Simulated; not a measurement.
## Run report: Al3N, single-point calculation

The run: single-point calculation of Al3N (slab, 4 atoms in the cell). Method and program: DFT, PBE, plane waves, PAW, PAW set soft_1, no spin polarisation.

The structure derives from an entry of the Crystallography Open Database. Figures and captions count atoms from 1; the log counts them from 0 in places.

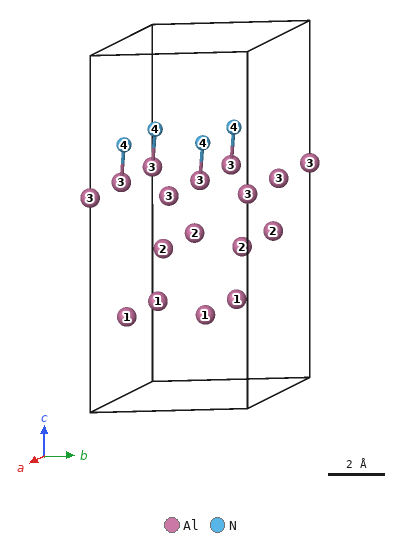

Figure 1. The input geometry (ball-and-stick view of the 2 × 2 repeat of the cell, with the vacuum cut short, seen slightly off an axis; bonded neighbours outside the cell are drawn too; atoms are numbered from 1 in the order of the input).

**Input**
```yaml
crystal:
  lattice:
    - [2.8567582919, 0.0, 0.0]
    - [-1.428379146, 2.4740252533, 0.0]
    - [0.0, 0.0, 20.1013781961]
  atoms:
    - { symbol: Al, position: [0.6666666667, 0.3333333334, 0.1989913309] }
    - { symbol: Al, position: [0.3333333333, 0.6666666666, 0.3134471576] }
    - { symbol: Al, position: [0.0, 0.0, 0.4278999237] }
    - { symbol: "N", position: [0.3333333333, 0.1666666666, 0.505850114] }
basis:
  ecutrho_ratio: 6
kpoints:
  mp_grid: { grid: [9, 9, 1] }
hamiltonian:
  xc: pbe
  pseudopotentials: { kind: paw, paw: { folder: soft_1 } }
scf:
  occupations: { method: fermi_dirac, width: 0.005 }
output:
  forces: true
  eigenvalues: true
efield:
  axis: 3
  dipole_correction: true
  ramp_width: 0.04
accuracy: high
```

Launched with:
```bash
dft run input.yaml --threads 1 --pin off --max-ram 3072MiB --backend cpu --events-out ev --progress --plain --runs-dir out
```

**Log**
```
Engine: dft, x86_64-unknown-linux-gnu
Pseudopotentials: kind: paw
Pseudopotential: Al, paw, valence charge 3, recommended cutoff 420 eV (normal), [file]
Pseudopotential: N, paw, valence charge 5, recommended cutoff 420 eV (normal), [file]
Functional definition: PBE
  parameter kappa = 0.804
  parameter beta = 0.06672455060314922
  exchange = pbe_x(kappa = kappa, mu = beta*pi^2/3)
  correlation = pbe_c(beta = beta)
Crystal: 4 atoms, lattice volume = 142.070 Å³
Basis set: ecut = 420 eV, 2791 PW (Γ), exchange–correlation on 54×54×384 points (8 copies of the dense FFT grid, shifted against one another)
Bands: 11, of which v1, the nominal top of the filled ones, is band 7 counted from 1 (6 counted from 0)
Symmetry: 2 space group operations
Space group: Cm (ITA 8), of the structure as read, at distance tolerance 5.2e-5 Å
k-points: 25 of 81 (time reversal used)
Non-local potential: Al, projectors of the file, l = 0: 2, l = 1: 2, l = 2: 1
Non-local potential: N, projectors of the file, l = 0: 2, l = 1: 2, l = 2: 1
PAW form: soft (Blöchl's): semilocal exchange-correlation on the pseudo side does not see the compensation charge
PAW one-centre angular grid: Al, 110 points (default); XC on 64 Gauss nodes
PAW one-centre angular grid: N, 110 points (default); XC on 64 Gauss nodes
Initial density: superposition of atomic densities (neutral atoms: chi_scale 0, normalization atom)
Initial wavefunctions: pseudopotential atomic-orbital guess
Functional: x = pbe(κ = 0.804, μ = 0.2195149727645171), c = pbe(β = 0.06672455060314922)
SCF iter   1: F=—  HF=-1995.434602 eV  |F-HF|=—  |Δ(HF+E_count)|=         —  Δρ=8.66e-2  dr2=7.92e1  ethr=3.10e-3  p=0.000 e·Å  D=1.23e-7 V/Å  ΔV_dip=-0.00 eV  dr2_dipole=3.82e1  V_vac-E_F(+/−)=7.99/7.99 eV  ⟨swp⟩=9.6  Hψ=2567  notcnv=0
efield: sawtooth ramp at fractional position 0.8324 (placed from the atoms, in the widest stretch of the axis that holds none; the zero of the levels goes with the place), width 0.0400; the density the first Hamiltonian is built on has a dipole p = 0.000 e·Å; the dipole correction subtracts the counter field D = 1.23e-7 V/Å, which shifts the + side's vacuum level by -0.00 eV against the − side's; the planar-averaged density in the ramp window peaks in size at 1.1e-6 e/Å³
preconditioner: auto → none  [insulator: Δε(μ)=0.053 eV  Ē_g=8.042 eV  σ=0.005 eV  W_gap=0.99  n_scr=10 (ndim 8)  ℏωp=11.7 eV  f_vac=0.476  D(μ)=0.07/eV (n_scr^D=0)  ε∞_Penn≈3.1]
SCF iter   2: F=—  HF=-2612.715132 eV  |F-HF|=—  |Δ(HF+E_count)|=    6.17e2  Δρ=3.10e-1  dr2=4.20e3  ethr=3.10e-3  p=-3.872 e·Å  D=-4.93e0 V/Å  ΔV_dip=99.14 eV  dr2_dipole=4.06e3  V_vac-E_F(+/−)=88.95/-10.19 eV  ⟨swp⟩=25.6  Hψ=6931  notcnv=1  defer=72  recentre
preconditioner: auto → LDOS  [insulator: Δε(μ)=0.158 eV  Ē_g=8.566 eV  σ=0.005 eV  W_gap=0.63  n_scr=10 (ndim 8)  ℏωp=11.5 eV  f_vac=0.493  D(μ)=13.06/eV (n_scr^D=152)  ε∞_Penn≈2.8  β→1.0]
SCF iter   3: F=—  HF=-1997.589773 eV  |F-HF|=—  |Δ(HF+E_count)|=    6.15e2  Δρ=1.04e-1  dr2=1.65e2  ethr=3.10e-3  p=-0.193 e·Å  D=-2.45e-1 V/Å  ΔV_dip=4.93 eV  dr2_dipole=6.67e1  V_vac-E_F(+/−)=9.23/4.14 eV  ⟨swp⟩=11.8  Hψ=3307  notcnv=0  defer=13
SCF iter   4: F=—  HF=-1993.215720 eV  |F-HF|=—  |Δ(HF+E_count)|=    4.37e0  Δρ=3.74e-2  dr2=9.55e0  ethr=3.10e-3  p=-0.090 e·Å  D=-1.14e-1 V/Å  ΔV_dip=2.29 eV  dr2_dipole=2.36e0  V_vac-E_F(+/−)=8.71/6.37 eV  ⟨swp⟩=7.1  Hψ=1222  notcnv=0  defer=15
SCF iter   5: F=—  HF=-1992.832701 eV  |F-HF|=—  |Δ(HF+E_count)|=   3.83e-1  Δρ=1.16e-2  dr2=2.78e0  ethr=3.10e-3  p=-0.081 e·Å  D=-1.03e-1 V/Å  ΔV_dip=2.08 eV  dr2_dipole=7.11e-1  V_vac-E_F(+/−)=9.06/6.97 eV  ⟨swp⟩=3.5  Hψ=754  notcnv=0  defer=12
SCF iter   6: F=—  HF=-1992.740101 eV  |F-HF|=—  |Δ(HF+E_count)|=   9.26e-2  Δρ=1.68e-2  dr2=2.25e0  ethr=3.10e-3  p=-0.123 e·Å  D=-1.57e-1 V/Å  ΔV_dip=3.16 eV  dr2_dipole=8.22e-1  V_vac-E_F(+/−)=8.77/5.62 eV  ⟨swp⟩=4.7  Hψ=508  notcnv=0  defer=14
SCF iter   7: F=—  HF=-1992.696095 eV  |F-HF|=—  |Δ(HF+E_count)|=   4.40e-2  Δρ=5.31e-3  dr2=6.26e-2  ethr=3.10e-3  p=-0.156 e·Å  D=-1.98e-1 V/Å  ΔV_dip=3.99 eV  dr2_dipole=9.20e-3  V_vac-E_F(+/−)=8.59/4.61 eV  ⟨swp⟩=2.0  Hψ=504  notcnv=0  defer=9
SCF iter   8: F=—  HF=-1992.693097 eV  |F-HF|=—  |Δ(HF+E_count)|=   3.00e-3  Δρ=2.86e-3  dr2=3.87e-2  ethr=4.47e-4  p=-0.169 e·Å  D=-2.15e-1 V/Å  ΔV_dip=4.32 eV  dr2_dipole=1.31e-2  V_vac-E_F(+/−)=8.48/4.16 eV  ⟨swp⟩=3.6  Hψ=463  notcnv=0  defer=9
SCF iter   9: F=—  HF=-1992.692051 eV  |F-HF|=—  |Δ(HF+E_count)|=   1.05e-3  Δρ=1.05e-3  dr2=1.11e-3  ethr=2.77e-4  p=-0.168 e·Å  D=-2.14e-1 V/Å  ΔV_dip=4.31 eV  dr2_dipole=2.19e-5  V_vac-E_F(+/−)=8.46/4.15 eV  ⟨swp⟩=1.8  Hψ=301  notcnv=0  defer=7
SCF iter  10: F=—  HF=-1992.692285 eV  |F-HF|=—  |Δ(HF+E_count)|=   2.34e-4  Δρ=5.64e-4  dr2=2.87e-3  ethr=7.96e-6  p=-0.168 e·Å  D=-2.14e-1 V/Å  ΔV_dip=4.31 eV  dr2_dipole=7.66e-4  V_vac-E_F(+/−)=8.44/4.13 eV  ⟨swp⟩=5.7  Hψ=748  notcnv=0  defer=11
SCF iter  11: F=—  HF=-1992.692222 eV  |F-HF|=—  |Δ(HF+E_count)|=   6.27e-5  Δρ=1.45e-4  dr2=6.09e-5  ethr=7.96e-6  p=-0.167 e·Å  D=-2.13e-1 V/Å  ΔV_dip=4.28 eV  dr2_dipole=6.69e-6  V_vac-E_F(+/−)=8.43/4.14 eV  ⟨swp⟩=3.0  Hψ=349  notcnv=0  defer=9
SCF iter  12: F=—  HF=-1992.692238 eV  |F-HF|=—  |Δ(HF+E_count)|=   1.62e-5  Δρ=3.88e-5  dr2=9.72e-6  ethr=4.35e-7  p=-0.167 e·Å  D=-2.13e-1 V/Å  ΔV_dip=4.28 eV  dr2_dipole=2.39e-6  V_vac-E_F(+/−)=8.42/4.14 eV  ⟨swp⟩=3.8  Hψ=500  notcnv=0  defer=9
SCF iter  13: F=—  HF=-1992.692239 eV  |F-HF|=—  |Δ(HF+E_count)|=   5.25e-7  Δρ=2.68e-5  dr2=4.18e-6  ethr=6.94e-8  p=-0.167 e·Å  D=-2.13e-1 V/Å  ΔV_dip=4.28 eV  dr2_dipole=5.12e-7  V_vac-E_F(+/−)=8.42/4.14 eV  ⟨swp⟩=2.3  Hψ=384  notcnv=0  defer=7
SCF iter  14: F=—  HF=-1992.692239 eV  |F-HF|=—  |Δ(HF+E_count)|=   2.07e-7  Δρ=1.36e-5  dr2=8.99e-7  ethr=2.99e-8  p=-0.167 e·Å  D=-2.13e-1 V/Å  ΔV_dip=4.28 eV  dr2_dipole=3.12e-7  V_vac-E_F(+/−)=8.42/4.14 eV  ⟨swp⟩=1.9  Hψ=321  notcnv=0  defer=7
SCF iter  15: F=-1992.692239 eV  HF=-1992.692239 eV  |F-HF|=9.49e-9  |Δ(HF+E_count)|=   3.50e-8  Δρ=2.22e-6  dr2=3.35e-8  ethr=7.14e-10  p=-0.167 e·Å  D=-2.13e-1 V/Å  ΔV_dip=4.28 eV  dr2_dipole=2.87e-9  V_vac-E_F(+/−)=8.42/4.14 eV  ⟨swp⟩=12.6  Hψ=3001  notcnv=0
SCF 1 converged in 15 iterations: F = -1992.692239 eV  dr2 = 3.35e-8
  greatest PAW one-centre occupation: 0.851 electrons in one spin orbital (limit 2), on the N atom at site 3 (counted from 0), in its partial waves of l = 0
```

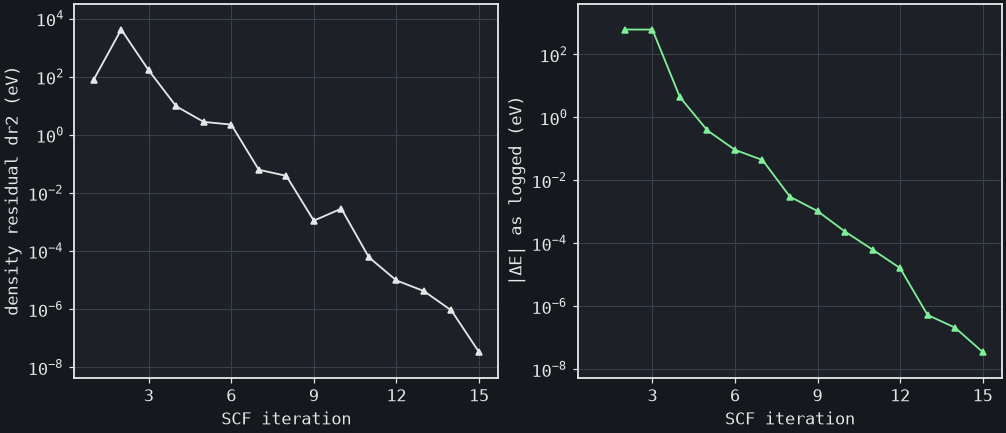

Figure 2. Convergence of the self-consistent field: density residual dr2 and size of the energy change against the SCF iteration. The residual falls unevenly and jumps up by a factor of two or more 2 times on the way down.

```
SCF converged after 15 iterations
Free energy (F): -1992.692239 eV
Harris-Foulkes:  -1992.692239 eV  (|F-HF|=9.49e-9)
Internal energy: -1992.691892 eV  (E = F + TS)
E sigma→0 (E₀):  -1992.692066 eV
Entropy (-TS):   -0.000346 eV (-0.087 meV/atom)
Fermi energy:    -0.799862 eV
Dipole field:    D = -0.212921 V/Å  (p = -0.167171 e·Å, saw-weighted, corrected)
Work function:   Φ+ = 8.4172 eV   Φ− = 4.1372 eV
Levels:          The Fermi level and band energies are counted from a zero that moves with the ramp; work functions are not
--- Per-component energies (eV) ---
  E_band       = -77.512669
  E_kinetic    = 185.330542
  E_local      = -3088.407404  (includes V_loc(G=0)·N_el)
  E_nonlocal   = 67.621062
  E_hartree    = 1471.337080
  E_xc         = -168.588105
  E_vxc        = -157.405249  (∫ρ·V_xc dr)
  E_paw        = -1534.870889  (= ΣΔE_a)
  E_vpaw       = -29.143482  (= ΣTr[D̂ρ^β])
  E_aug_tail   = -0.000015  (compensation charges beyond the density's cutoff)
  E_efield     = 0.017797  (sawtooth field / dipole correction)
  E_vefield    = 1.817683  (∫n·V_field dr)
  E_ewald      = 1074.868042
  E_smearing   = -0.000346  (= −TS)
  E_closure    = 0.000000  (closes the sum)
  Σ components = -1992.692239   (vs F -1992.692239, Δ=0.00e0)
--- Forces (eV/Å), atoms counted from 1 ---
  atom   1  Al     0.01911643     0.01103687    -0.24467655
  atom   2  Al    -0.02940410    -0.01697647     0.20126293
  atom   3  Al    -1.50886494    -0.87114358     0.05174707
  atom   4  N      1.51915739     0.87708593    -0.00832964
  max |Σ_I F_I| component: 4.77e-6 eV/Å
--- Band table (eV; the first three rows and the last of 25) ---
  k-point 0: bands = ["-14.9559", "-11.2329", "-9.1244", "-6.1470", "-3.3459", "-0.7665", "0.3753", "0.4821", "2.2827", "3.8516", "5.6162"]
  k-point 1: bands = ["-14.7960", "-10.9410", "-8.8443", "-5.8832", "-3.1388", "-0.8091", "0.0125", "0.3297", "2.5822", "4.1451", "5.9028"]
  k-point 2: bands = ["-14.3566", "-10.0694", "-8.0126", "-5.1218", "-2.5625", "-1.8135", "-0.1354", "0.4161", "2.6606", "3.5092", "4.6274"]
  k-point 24: bands = ["-13.1811", "-5.5011", "-5.1701", "-4.5703", "-3.7126", "-2.6149", "-1.6405", "-1.0365", "0.2495", "0.6210", "2.3849"]
```

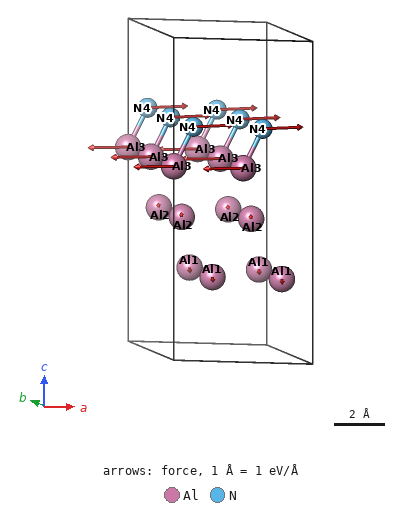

Figure 3. Forces on the atoms as red arrows (ball-and-stick view of the 2 × 2 repeat of the cell, with the vacuum cut short, seen slightly off an axis; atoms are numbered from 1 in the order of the input). The largest act on N4 (1.75 eV/Å); Al3 (1.74 eV/Å). The geometry is not a stationary point of this energy.

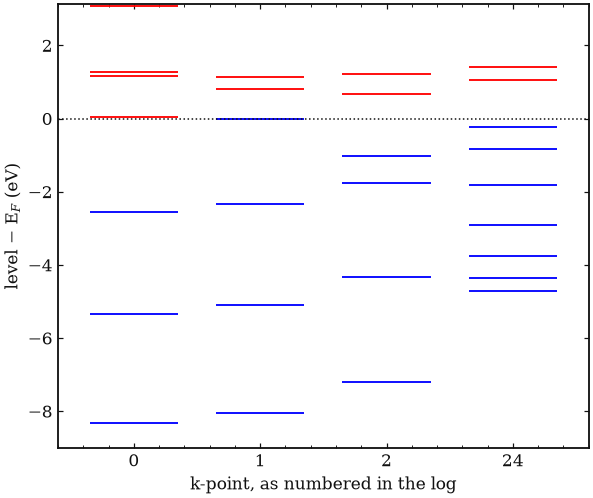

Figure 4. Kohn–Sham levels near the Fermi level (dotted) at the few k-points that the log prints; levels within 0.02 eV of each other stand side by side. The system is metallic on the full mesh.

**Summary**

| quantity | value |
| --- | --- |
| outcome | converged |
| electrons treated | 14 |
| free energy | −1992.6922 eV |
| Fermi energy | −0.800 eV |
| gap on the k-point mesh | none (metallic) |
| largest force (length of the vector) | 1.754 eV/Å |
| hardware | 1 thread of Intel Xeon @ 2.50GHz (Skylake/Cascade Lake), 12 GiB of memory available, shared host |
| wall time | 12 s |
| peak memory | 0.44 GiB |

**Notes**

Settings chosen away from the usual ones: basis.ecutrho_ratio set to 6; accuracy set to high; scf.occupations.method set to fermi_dirac (from gaussian); scf.occupations.width set to 0.005 (from 0.1); basis.ecutwfc removed.
